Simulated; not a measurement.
Si2NH6Cl: geometry relaxation

System: Si2NH6Cl.
Method: RKS PBE0-D4/def2-SVP.

The input holds or restrains some coordinates. Figures and captions count atoms from 1; the log counts them from 0 in places.

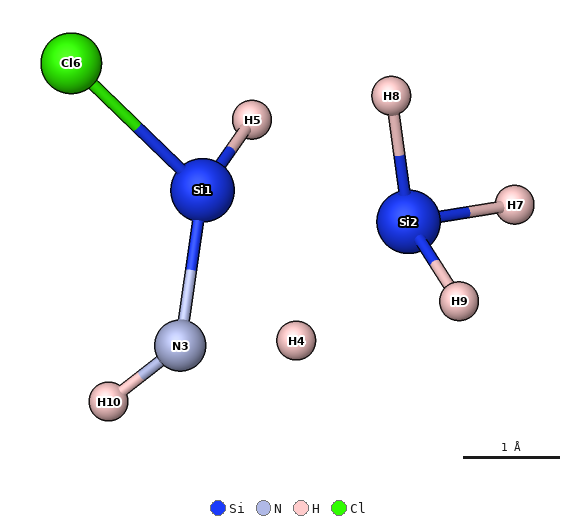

The starting structure (ball-and-stick view, seen at a tilt; atoms are numbered from 1 in the order of the input). Bond lengths as drawn: Cl–Si 2.03 Å, H–N 1.02 Å, H–Si 1.46 to 1.47 Å and N–Si 1.66 Å.

Input file:
```yaml
crystal:
  periodic: [false, false, false]
  atoms:
    - {symbol: Si, position_ang: [-0.577500, 0.227900, 1.063300]}
    - {symbol: Si, position_ang: [1.125300, -0.323700, -0.873700]}
    - {symbol: N, position_ang: [-1.610600, 0.573800, -0.191400]}
    - {symbol: H, position_ang: [-0.534300, 0.349300, -0.998300]}
    - {symbol: H, position_ang: [0.211100, 1.068900, 1.965200]}
    - {symbol: Cl, position_ang: [-1.033800, -1.323600, 2.293200]}
    - {symbol: H, position_ang: [2.133200, 0.733900, -0.751300]}
    - {symbol: H, position_ang: [1.674600, -1.459400, -0.127700]}
    - {symbol: H, position_ang: [1.174600, -0.776500, -2.269400]}
    - {symbol: H, position_ang: [-2.562500, 0.929200, -0.109800]}
basis:
  gaussian: {orbitals: def2-SVP}
hamiltonian: {xc: pbe0, dispersion: d4}
relax: {f_tol: 0.04, max_steps: 150, escape_saddle: false, constraints: [{distance: [1, 3]}, {distance: [0, 1]}, {distance: [2, 3]}]}
```

Hardware: 4 threads of Arm Neoverse V1, 23 GiB of memory available, shared host.

Launched with:
```bash
dft run in.yaml --threads 4 --pin off --events-out ev --progress --plain --max-ram 9574MiB
```

The program's output:
```
Functional definition: PBE0
  name "PBE0"
  cite "Adamo & Barone, J. Chem. Phys. 110, 6158 (1999) doi:10.1063/1.478522"
  cite "Perdew, Burke & Ernzerhof, Phys. Rev. Lett. 77, 3865 (1996) doi:10.1103/PhysRevLett.77.3865"
  parent pbe
  parameter a = 0.25
  parameter kappa = 0.804
  parameter beta = 0.06672455060314922
  exchange = (1 - a)*pbe_x(kappa = kappa, mu = beta*pi^2/3) + a*exact_x
  correlation = pbe_c(beta = beta)
1006 factors; integrals over basis functions are off by at most 4.7e-4 eV
mean field evaluation 1: about -29834.8196 eV, gradient 5.5e1 eV
mean field evaluation 2: about -29804.4274 eV, gradient 1.1e2 eV
mean field evaluation 4: about -29841.2049 eV, gradient 4.2e0 eV
mean field evaluation 8: about -29841.2706 eV, gradient 7.0e-2 eV
mean field evaluation 16: about -29841.2707 eV, gradient 3.0e-5 eV
mean field -29841.27066019 eV, -1096.6464696222 hartree, gradient 3.0e-5 eV, S^2 0.000000; 0 other end points of the search recorded, 0 dependent functions left out
the calculation of the forces begins
reference -29841.27068780 eV, -1096.6464706371 hartree; 29, 29 occupied and 69, 69 virtual orbitals, 1006 factors
relax step   1: F+E_penalty+E_count = -29841.48570324 eV  Δ(F+E_penalty+E_count) = +0.000e0 eV  max|allowed force component| = 8.392e-1 eV/Å  Δτ_max = 0.0000 Å  (28 SCF iters, accepted)
  distance Si 1 - H 3 held at 1.795195 Å   reaction = -1.9166e0 eV/Å
  distance Si 0 - Si 1 held at 2.637377 Å   reaction = +1.7530e0 eV/Å
  distance N 2 - H 3 held at 1.363785 Å   reaction = +1.8050e0 eV/Å
these checks for a lower state are left out or cut short: starts, cluster_reference, orbital_swaps, neighbouring_geometries, increment
1006 factors; integrals over basis functions are off by at most 6.0e-4 eV
mean field -29841.57684467 eV, -1096.6577216942 hartree, gradient 1.0e-5 eV, S^2 0.000000; 0 other end points of the search recorded, 0 dependent functions left out
[... from here on the field's lines of each further geometry are left out, up to the last ...]
relax step   2: F+E_penalty+E_count = -29841.78487717 eV  Δ(F+E_penalty+E_count) = -2.992e-1 eV  max|allowed force component| = 6.506e-1 eV/Å  Δτ_max = 0.1950 Å  (30 SCF iters, accepted)
relax step   3: F+E_penalty+E_count = -29841.90601330 eV  Δ(F+E_penalty+E_count) = -1.211e-1 eV  max|allowed force component| = 8.208e-1 eV/Å  Δτ_max = 0.1950 Å  (29 SCF iters, accepted)
relax step   4: F+E_penalty+E_count = -29842.04501841 eV  Δ(F+E_penalty+E_count) = -1.390e-1 eV  max|allowed force component| = 7.204e-1 eV/Å  Δτ_max = 0.2000 Å  (29 SCF iters, accepted)
relax step   5: F+E_penalty+E_count = -29842.14195153 eV  Δ(F+E_penalty+E_count) = -9.693e-2 eV  max|allowed force component| = 3.699e-1 eV/Å  Δτ_max = 0.1950 Å  (30 SCF iters, accepted)
relax step   6: F+E_penalty+E_count = -29842.23808138 eV  Δ(F+E_penalty+E_count) = -9.613e-2 eV  max|allowed force component| = 3.768e-1 eV/Å  Δτ_max = 0.1951 Å  (30 SCF iters, accepted)
relax step   7: F+E_penalty+E_count = -29842.23883277 eV  Δ(F+E_penalty+E_count) = -7.514e-4 eV  max|allowed force component| = 7.416e-1 eV/Å  Δτ_max = 0.1951 Å  (29 SCF iters, accepted)
relax step   8: F+E_penalty+E_count = -29842.31027489 eV  Δ(F+E_penalty+E_count) = -7.144e-2 eV  max|allowed force component| = 3.301e-1 eV/Å  Δτ_max = 0.1054 Å  (29 SCF iters, accepted)
relax step   9: F+E_penalty+E_count = -29842.32141095 eV  Δ(F+E_penalty+E_count) = -1.114e-2 eV  max|allowed force component| = 1.396e-1 eV/Å  Δτ_max = 0.0989 Å  (26 SCF iters, accepted)
relax step  10: F+E_penalty+E_count = -29842.33843519 eV  Δ(F+E_penalty+E_count) = -1.702e-2 eV  max|allowed force component| = 3.756e-1 eV/Å  Δτ_max = 0.1911 Å  (29 SCF iters, accepted)
relax step  11: F+E_penalty+E_count = -29842.34140403 eV  Δ(F+E_penalty+E_count) = -2.969e-3 eV  max|allowed force component| = 2.611e-1 eV/Å  Δτ_max = 0.2048 Å  (29 SCF iters, accepted)
relax step  12: F+E_penalty+E_count = -29842.36208742 eV  Δ(F+E_penalty+E_count) = -2.068e-2 eV  max|allowed force component| = 7.039e-1 eV/Å  Δτ_max = 0.0712 Å  (30 SCF iters, accepted)
relax step  13: F+E_penalty+E_count = -29842.38390527 eV  Δ(F+E_penalty+E_count) = -2.182e-2 eV  max|allowed force component| = 1.478e-1 eV/Å  Δτ_max = 0.1015 Å  (30 SCF iters, accepted)
relax step  14: F+E_penalty+E_count = -29842.38628520 eV  Δ(F+E_penalty+E_count) = -2.380e-3 eV  max|allowed force component| = 7.289e-1 eV/Å  Δτ_max = 0.0823 Å  (29 SCF iters, accepted)
relax step  15: F+E_penalty+E_count = -29842.38376890 eV  Δ(F+E_penalty+E_count) = +2.516e-3 eV  max|allowed force component| = 4.488e-1 eV/Å  Δτ_max = 0.1402 Å  (28 SCF iters, rejected (line search))
relax step  16: F+E_penalty+E_count = -29842.40144314 eV  Δ(F+E_penalty+E_count) = -1.516e-2 eV  max|allowed force component| = 2.600e-1 eV/Å  Δτ_max = 0.0685 Å  (29 SCF iters, accepted)
relax step  17: F+E_penalty+E_count = -29842.40234439 eV  Δ(F+E_penalty+E_count) = -9.012e-4 eV  max|allowed force component| = 1.306e-1 eV/Å  Δτ_max = 0.0257 Å  (26 SCF iters, accepted)
relax step  18: F+E_penalty+E_count = -29842.40265618 eV  Δ(F+E_penalty+E_count) = -3.118e-4 eV  max|allowed force component| = 4.606e-2 eV/Å  Δτ_max = 0.0292 Å  (26 SCF iters, accepted)
relax step  19: F+E_penalty+E_count = -29842.39878809 eV  Δ(F+E_penalty+E_count) = +3.868e-3 eV  max|allowed force component| = 1.021e-1 eV/Å  Δτ_max = 0.0530 Å  (25 SCF iters, rejected (line search))
the calculation of the forces begins
reference -29842.18479994 eV, -1096.6800636386 hartree; 29, 29 occupied and 69, 69 virtual orbitals, 1007 factors
relax step  20: F+E_penalty+E_count = -29842.40358115 eV  Δ(F+E_penalty+E_count) = -9.250e-4 eV  max|allowed force component| = 1.048e-2 eV/Å  Δτ_max = 0.0174 Å  (25 SCF iters, accepted)
  distance Si 1 - H 3 held at 1.795195 Å   reaction = -2.2993e0 eV/Å
  distance Si 0 - Si 1 held at 2.637377 Å   reaction = +2.1001e0 eV/Å
  distance N 2 - H 3 held at 1.363785 Å   reaction = +3.5881e0 eV/Å
```

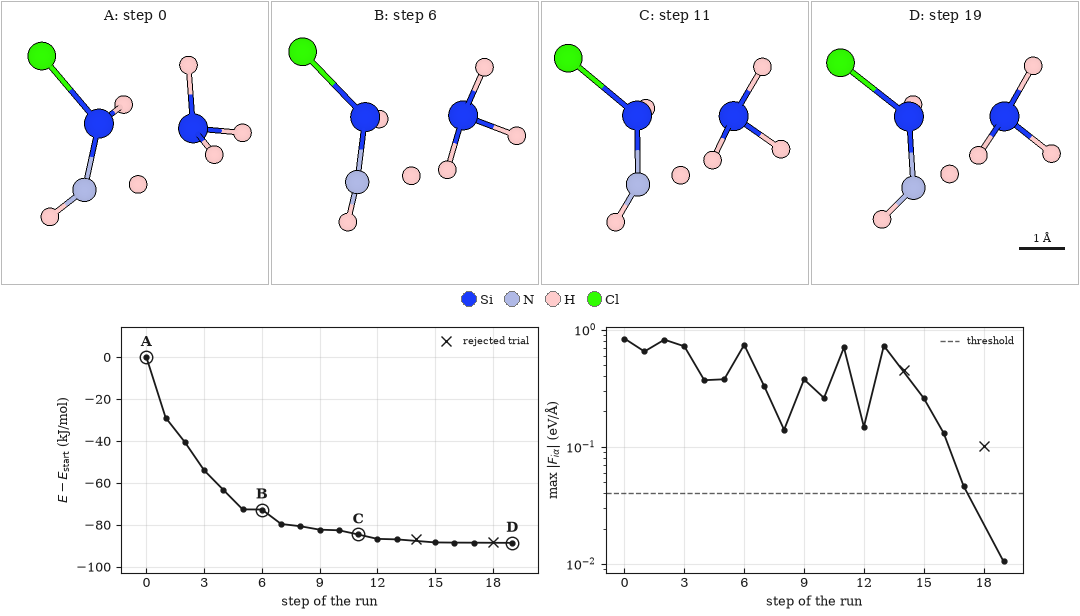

Frames of the restrained relaxation (ball-and-stick view, seen at a tilt) above the curves, on which the letters mark them (the first geometry is step 0 here and step 1 in the log).

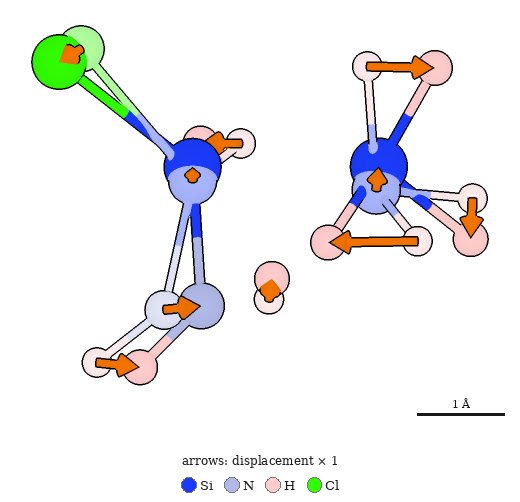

Start (faint) and end (solid) with the displacements as orange arrows, at true length (ball-and-stick view, seen at a tilt). The two geometries are laid on each other by the best rigid fit. After 19 geometry steps the energy has fallen by 88.6 kJ/mol. Largest force component: 0.84 eV/Å at the start, 0.01 eV/Å at the end. The line search rejected the trial steps at points 14, 18 (counted from 0) and went back. The atom that moves furthest after the best rigid fit is H9 (1.08 Å). By element the largest moves are H 1.08 Å, N 0.48 Å, Cl 0.35 Å, Si 0.31 Å. Among the contacts that change: Si2–H9 1.468 → 1.524 Å, Si1–Cl6 2.032 → 2.079 Å, Si1–N3 1.662 → 1.701 Å, Si2–H8 1.466 → 1.499 Å. Among the angles that change: N3–Si1–H5 132.9° → 119.0°, Si1–N3–H10 126.3° → 132.1°, H5–Si1–Cl6 100.8° → 105.3°. (Atoms are counted from 1 in the order of the input.)

```
1007 factors; integrals over basis functions are off by at most 1.3e-3 eV
mean field -29842.18477287 eV, -1096.6800626437 hartree, gradient 2.4e-5 eV, S^2 0.000000; 1 other end points of the search recorded, 0 dependent functions left out
the calculation of the forces begins
reference -29842.18479994 eV, -1096.6800636386 hartree; 29, 29 occupied and 69, 69 virtual orbitals, 1007 factors
Total energy: -29842.40360823 eV, -1096.6881046947 hartree
Atom 0 at    -0.498998     0.234170     1.230275 Å, force     1.420534    -0.510020    -1.461558 eV/Å
Atom 1 at     1.286384    -0.400694    -0.604151 Å, force     0.746056    -0.066061     1.981997 eV/Å
Atom 2 at    -1.179945     0.830370    -0.209524 Å, force     2.045893    -2.065728    -2.102793 eV/Å
Atom 3 at    -0.404598     0.044616    -1.010359 Å, force    -4.203756     2.637571     1.588783 eV/Å
Atom 4 at    -0.171062     1.189430     2.321212 Å, force     0.002927     0.003225     0.004393 eV/Å
Atom 5 at    -1.381539    -1.394110     2.174848 Å, force     0.000085     0.001453    -0.003524 eV/Å
Atom 6 at     1.905062     0.842918    -1.151832 Å, force    -0.002310     0.000469    -0.000304 eV/Å
Atom 7 at     2.313575    -1.491965    -0.592029 Å, force     0.002988     0.000196     0.000229 eV/Å
Atom 8 at     0.274901    -0.829501    -1.660230 Å, force    -0.001935    -0.003150    -0.002057 eV/Å
Atom 9 at    -2.143679     0.974567    -0.498111 Å, force    -0.010482     0.002045    -0.005166 eV/Å
Dipole moment:    -0.000169     0.077068    -0.236075 e Å
```

Trajectory as extended XYZ (Å, eV, eV/Å), 10 of the 20 frames kept, from step=1 to step=20:
```
10
Properties=species:S:1:pos:R:3:forces:R:3 step=1 energy=-29841.48570
Si   -0.5775    0.2279    1.0633    1.1078  -0.7059  -1.5437
Si    1.1253   -0.3237   -0.8737    0.9341  -0.1071   1.2775
N    -1.6106    0.5738   -0.1914    0.8035  -0.0344  -1.2566
H    -0.5343    0.3493   -0.9983   -3.1292   0.8826   1.7741
H     0.2111    1.0689    1.9652    0.2377   0.5730   0.1631
Cl   -1.0338   -1.3236    2.2932   -0.2414  -0.4850   0.3939
H     2.1332    0.7339   -0.7513    0.4621   0.4965  -0.0171
H     1.6746   -1.4594   -0.1277    0.3669  -0.6527   0.2868
H     1.1746   -0.7765   -2.2694   -0.4732  -0.1004  -0.6170
H    -2.5625    0.9292   -0.1098   -0.0682   0.1334  -0.4610
10
Properties=species:S:1:pos:R:3:forces:R:3 step=3 energy=-29841.90601
Si   -0.6060    0.1698    1.0440    1.2677  -0.4652  -0.5113
Si    1.2328   -0.3569   -0.7718    0.7219  -0.6293   0.6883
N    -1.6389    0.4955   -0.2294    1.2496  -0.0922  -0.8089
H    -0.4252    0.3290   -0.8288   -3.7082   1.0672   0.7674
H     0.1174    1.1554    1.9149   -0.1872   0.0025  -0.0917
Cl   -1.0935   -1.3627    2.3497    0.0011   0.0759  -0.0448
H     2.2050    0.7930   -0.7883   -0.1122  -0.1484  -0.0438
H     1.9283   -1.5866   -0.2199   -0.1052   0.2543  -0.2307
H     0.8050   -0.6698   -2.2158    0.0519   0.1749   0.6083
H    -2.5248    1.0330   -0.2545    0.8208  -0.2397  -0.3329
10
Properties=species:S:1:pos:R:3:forces:R:3 step=5 energy=-29842.14195
Si   -0.5973    0.1322    1.1006    1.5347  -0.3363  -0.8731
Si    1.2540   -0.3841   -0.7055    0.8221  -0.6482   1.4683
N    -1.6255    0.3576   -0.2357    2.6794   0.1203  -1.6390
H    -0.4012    0.2990   -0.8337   -4.9989   0.9071   0.9516
H    -0.0904    1.2652    1.9372   -0.1243  -0.0381  -0.0086
Cl   -1.0711   -1.3786    2.4241   -0.0621   0.0352   0.0062
H     2.2059    0.7667   -0.8155   -0.0446   0.0061  -0.0184
H     2.0383   -1.6397   -0.4221   -0.0887   0.1428  -0.1505
H     0.5756   -0.5440   -2.0495   -0.0030   0.0636   0.1854
H    -2.2882    1.1257   -0.4000    0.2855  -0.2525   0.0781
10
Properties=species:S:1:pos:R:3:forces:R:3 step=7 energy=-29842.23883
Si   -0.5903    0.1392    1.2025    1.1850  -0.0702  -2.0417
Si    1.2794   -0.3893   -0.5809    1.2465  -0.8406   1.7915
N    -1.4922    0.3010   -0.2673    2.7675  -0.1363  -1.0849
H    -0.3887    0.0893   -1.0402   -4.8579   1.1145   1.3843
H    -0.2328    1.3543    2.0178   -0.1141  -0.2734  -0.0370
Cl   -1.1712   -1.3449    2.5099   -0.0141   0.0254   0.0205
H     2.1860    0.7809   -0.8455   -0.1239  -0.0373   0.0279
H     2.1408   -1.6728   -0.7248   -0.4964   0.6710   0.0420
H     0.3376   -0.3780   -1.7907    0.3770  -0.2052  -0.1671
H    -2.0685    1.1201   -0.4807    0.0304  -0.2478   0.0645
10
Properties=species:S:1:pos:R:3:forces:R:3 step=9 energy=-29842.32141
Si   -0.5748    0.1490    1.1828    1.5590  -0.4624  -1.3689
Si    1.2802   -0.3935   -0.6118    0.7363  -0.2098   2.0284
N    -1.4659    0.3663   -0.2462    2.6852  -0.6377  -1.8929
H    -0.3977    0.0771   -1.0431   -4.8694   1.3550   1.4082
H    -0.2133    1.2987    2.0575   -0.0133   0.0387   0.0314
Cl   -1.1842   -1.3366    2.4846   -0.0339  -0.0284  -0.0120
H     2.1403    0.8044   -0.8689   -0.0035  -0.0094  -0.0085
H     2.1181   -1.6316   -0.6472    0.0474  -0.0029  -0.0762
H     0.4009   -0.4627   -1.8560   -0.0076  -0.0373   0.0301
H    -2.1036    1.1288   -0.4517   -0.1001  -0.0057  -0.1396
10
Properties=species:S:1:pos:R:3:forces:R:3 step=12 energy=-29842.36209
Si   -0.5292    0.1783    1.2345    1.2459  -0.4733  -1.7172
Si    1.2744   -0.4071   -0.5986    0.8141  -0.0885   2.0310
N    -1.2749    0.6131   -0.2263    2.9970  -1.9075  -1.5985
H    -0.4031    0.0092   -1.0838   -4.3739   2.0975   1.6547
H    -0.1613    1.2369    2.2198   -0.0334  -0.0916   0.0146
Cl   -1.3583   -1.3745    2.3507    0.0879   0.1306  -0.0563
H     1.9424    0.8674   -1.0178   -0.0332  -0.0706  -0.0094
H     2.2916   -1.5176   -0.6443   -0.1021   0.0909  -0.0100
H     0.3145   -0.7225   -1.7469    0.0314  -0.0231   0.0210
H    -2.0960    1.1165   -0.4872   -0.6338   0.3356  -0.3300
10
Properties=species:S:1:pos:R:3:forces:R:3 step=14 energy=-29842.38629
Si   -0.5119    0.2201    1.2359    1.5362  -0.4787  -1.2594
Si    1.2868   -0.3886   -0.5944    0.7025  -0.0759   1.9321
N    -1.1936    0.7596   -0.2085    1.1708  -1.5064  -2.5668
H    -0.4054    0.0161   -1.0366   -4.1245   2.4260   1.6296
H    -0.1965    1.1968    2.3207   -0.0214  -0.0532  -0.0926
Cl   -1.3397   -1.4137    2.2182   -0.0200  -0.0178   0.0149
H     1.9172    0.8478   -1.1555   -0.0185  -0.0494   0.0489
H     2.2983   -1.4991   -0.5895   -0.0181   0.0509  -0.0235
H     0.2737   -0.8054   -1.6650    0.0683  -0.0117   0.0243
H    -2.1290    1.0662   -0.5253    0.7246  -0.2838   0.2926
10
Properties=species:S:1:pos:R:3:forces:R:3 step=16 energy=-29842.40144
Si   -0.5061    0.2280    1.2316    1.4347  -0.4691  -1.4543
Si    1.2840   -0.3999   -0.6006    0.7508  -0.0407   1.9540
N    -1.1857    0.8138   -0.2114    1.7610  -2.0120  -2.1712
H    -0.4092    0.0306   -1.0135   -4.1685   2.6150   1.5661
H    -0.1771    1.1942    2.3145   -0.0060  -0.0119  -0.0103
Cl   -1.3611   -1.4010    2.2005   -0.0142   0.0093  -0.0203
H     1.9150    0.8436   -1.1381   -0.0121  -0.0144   0.0099
H     2.3050   -1.4976   -0.5973   -0.0031   0.0009   0.0060
H     0.2800   -0.8125   -1.6724   -0.0026  -0.0115   0.0112
H    -2.1447    1.0006   -0.5133    0.2600  -0.0656   0.1090
10
Properties=species:S:1:pos:R:3:forces:R:3 step=18 energy=-29842.40266
Si   -0.4987    0.2380    1.2297    1.4223  -0.5627  -1.4919
Si    1.2868   -0.4009   -0.6032    0.7366  -0.0673   2.0051
N    -1.1886    0.8258   -0.2080    2.1105  -1.9906  -2.1185
H    -0.4013    0.0540   -1.0108   -4.2566   2.5925   1.5976
H    -0.1565    1.1954    2.3139   -0.0218  -0.0072   0.0269
Cl   -1.3812   -1.3959    2.1658    0.0134   0.0270   0.0227
H     1.9113    0.8430   -1.1434    0.0018  -0.0037  -0.0142
H     2.3078   -1.4976   -0.5880    0.0087   0.0029  -0.0075
H     0.2734   -0.8242   -1.6594    0.0065   0.0045  -0.0104
H    -2.1530    0.9621   -0.4965   -0.0213   0.0047  -0.0098
10
Properties=species:S:1:pos:R:3:forces:R:3 step=20 energy=-29842.40358
Si   -0.4990    0.2342    1.2303    1.4205  -0.5100  -1.4616
Si    1.2864   -0.4007   -0.6042    0.7461  -0.0661   1.9820
N    -1.1799    0.8304   -0.2095    2.0459  -2.0657  -2.1028
H    -0.4046    0.0446   -1.0104   -4.2038   2.6376   1.5888
H    -0.1711    1.1894    2.3212    0.0029   0.0032   0.0044
Cl   -1.3815   -1.3941    2.1748    0.0001   0.0015  -0.0035
H     1.9051    0.8429   -1.1518   -0.0023   0.0005  -0.0003
H     2.3136   -1.4920   -0.5920    0.0030   0.0002   0.0002
H     0.2749   -0.8295   -1.6602   -0.0019  -0.0032  -0.0021
H    -2.1437    0.9746   -0.4981   -0.0105   0.0020  -0.0052
```

Key numbers:

| quantity | value |
| --- | --- |
| outcome | converged under the restraints of the input |
| total energy | −29842.4036 eV |
| mean-field energy | −29842.1848 eV |
| dispersion energy | −0.2188 eV |
| SCF solution under orbital rotations | stable |
| largest force (length of the vector) at the end, held atoms and coordinates included | 5.211 eV/Å |
| dipole moment | 1.19 D |
| wall time | 31 s (CPU time 1.8 min) |
| peak memory | 0.21 GiB |
